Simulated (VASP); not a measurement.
# Where the states of GeSb₂Te₄ lie

GeSb₂Te₄ (space group R3m, No. 160); a = 4.246 Å and c = 42.005 Å. An r²SCAN+rVV10 calculation by VASP (9 × 9 × 9 k-points). The cell was relaxed with r²SCAN+rVV10. Zero is the top of the valence band.

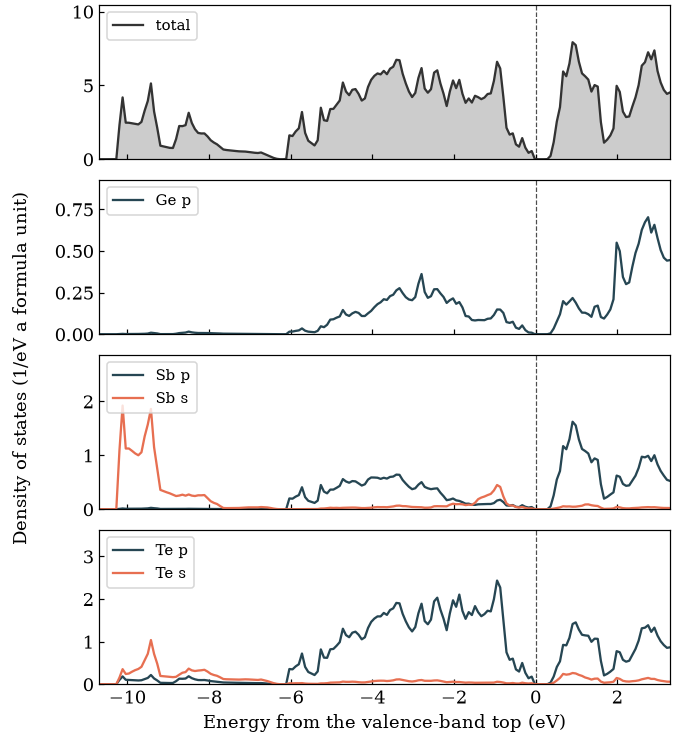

A gap of 0.29 eV parts the filled from the empty states on this mesh. A run along a band path gives 0.27 eV. The filled states reach without a break from zero down to about −6.0 eV and hold 24 electrons a formula unit. Below them, between −10.2 and −6.3 eV, lie states for 6 electrons. The run's other 18 electrons a formula unit lie deeper. Gaps from r²SCAN tend to be too small. What lies between the atoms' spheres is in the total alone. Spin–orbit coupling is left out; with Te and Sb in the crystal it would split and shift some of these bands, gaps included. The structure is taken as given: this run doesn't tell whether it is the form that the compound takes at room conditions.

Cost of the run (VASP, SCF and DOS, r2SCAN+rVV10, GeSb2Te4, 7 atoms, k-mesh 9×9×9, cutoff 410 eV): 4.8 min of wall time on 4 MPI ranks of Intel Xeon 6975P-C (Granite Rapids), shared host.
